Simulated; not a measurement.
# RbBr: vibrational heat capacity

RbBr, cubic, space group Fm3̄m (No. 225); a = 6.668 Å. The phonons behind the curve were computed with LDA by density-functional perturbation theory on 4 × 4 × 4 wavevectors, at the computed lattice constants.

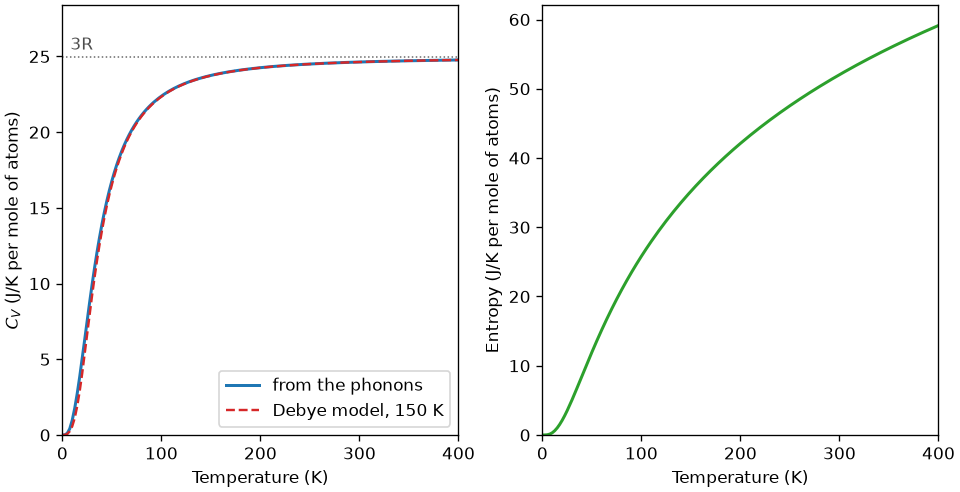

At 300 K the heat capacity is 24.6 J/K per mole of atoms, 99 % of the classical 3R = 24.9. Half of 3R is reached at 36 K and 90 % at 101 K. The highest phonon frequency is 132 cm⁻¹, which corresponds to 190 K: far below that temperature the stiffest modes are hardly excited. The dashed line is a Debye model with 150 K, taken from the second moment of the spectrum. It departs most near 20 K, where it is 1.0 J/K lower than the sum over the computed modes. The vibrational entropy at 300 K is 52.0 J/K per mole of atoms. All of this is harmonic, at constant volume.

The run (DFPT phonons, LDA, RbBr, 2 atoms, k-mesh 8×8×8, cutoff 420 eV, q-mesh 4×4×4) took 90 s on 4 threads of Arm Neoverse V1, shared host.
